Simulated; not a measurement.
# AlBH+ (triplet): inputs that go wrong

1 input is run for AlBH+ (triplet) as typed; the log has to tell whether the result can be used and what must change.

Method: the settings change from run to run; program: unnamed code, Gaussian basis.

18 further runs of the same task are left out: 3 that didn't finish, 15 set aside as unsound or not needed. Runs told in other sessions of the task aren't counted.

### 1 The system

The geometry is a PBE0/def2-TZVP stationary point (not a proven minimum) of the parent state, kept for this charge and spin.

3 atoms, charge 1, spin multiplicity 3.

Atoms are counted from 1 here; the program's logs count them from 0.

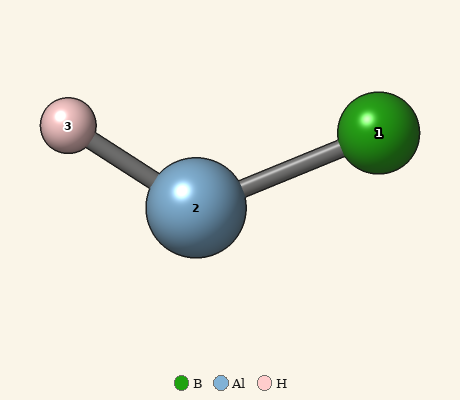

The structure; boron green, aluminium light blue, hydrogen pink; atoms are numbered from 1 in the order of the file.

### 2 Try 1

Input file in.yaml:

```yaml
crystal:
  periodic: [false, false, false]
  atoms:
    - {symbol: B, position_ang: [0.000000, -0.073452, 0.802226]}
    - {symbol: Al, position_ang: [0.000000, 0.051230, -0.289645]}
    - {symbol: H, position_ang: [0.000000, -0.583530, -0.851031]}
basis:
  gaussian: {orbitals: 6-31G}
total_charge: 1
magnetization: {spin_polarized: false, initial_magnetization: 2}
correlation: {active_space: {window: {electrons: 2, orbitals: 3}, fixed_orbitals: true}}
output: {forces: true}
```

Started as:

```sh
$ dft run in.yaml --threads 1 --pin off --events-out ev --progress --plain --max-ram 2393MiB
```

Standard output:

```text
Functional definition: HF
  name "HF"
  cite "Fock, Z. Phys. 61, 126 (1930) doi:10.1007/BF01340294"
  parent pbe
  exchange = exact_x
  correlation = 0
297 factors; integrals over basis functions are off by at most 2.0e-4 eV
mean field evaluation 1: about -7222.5503 eV, gradient 8.7e0 eV
mean field evaluation 2: about -7222.7739 eV, gradient 8.7e0 eV
mean field evaluation 4: about -7223.4492 eV, gradient 1.4e0 eV
mean field evaluation 8: about -7223.5023 eV, gradient 2.5e-1 eV
mean field evaluation 16: about -7223.5046 eV, gradient 3.1e-6 eV
mean field -7223.50457405 eV, -265.4588968290 hartree, gradient 3.1e-6 eV, S^2 2.000000; 0 other end points of the search recorded, 0 dependent functions left out
reference -7223.50457405 eV, -265.4588968290 hartree; 10, 8 occupied and 14, 16 virtual orbitals, 297 factors
state -7223.50457405 eV, -265.4588968290 hartree
the calculation of the forces begins
Total energy: -7223.50457405 eV, -265.4588968290 hartree
Atom 0 at     0.000000    -0.073452     0.802226 Å, force    -0.000000    -7.322667    75.004944 eV/Å
Atom 1 at     0.000000     0.051230    -0.289645 Å, force     0.000000    49.217122   -35.816397 eV/Å
Atom 2 at     0.000000    -0.583530    -0.851031 Å, force    -0.000000   -41.894455   -39.188547 eV/Å
Dipole moment:     0.000000     0.167237    -0.049731 e Å
```

Run time: 0.24 s. Hardware: 1 thread of AMD EPYC 7B13, shared host.

**Diagnosis.** The run converged, which proves nothing about the input. The coordinates are scaled by the bohr-ångström factor. The shortest distance is 0.85 Å, against 1.60 Å in the geometry of step 1. Its energy belongs to another geometry. To mend it, restore the coordinates in ångström.

### 3 Summary

```
try             level      ended                                                   cause    time
  1  CASCI(2,3)/6-31G  converged  the coordinates are scaled by the bohr-ångström factor  0.24 s
```

1 converged. The input that converges on a wrong geometry or spin is the dangerous one: no error points at it, so geometry and ⟨S²⟩ have to be checked.
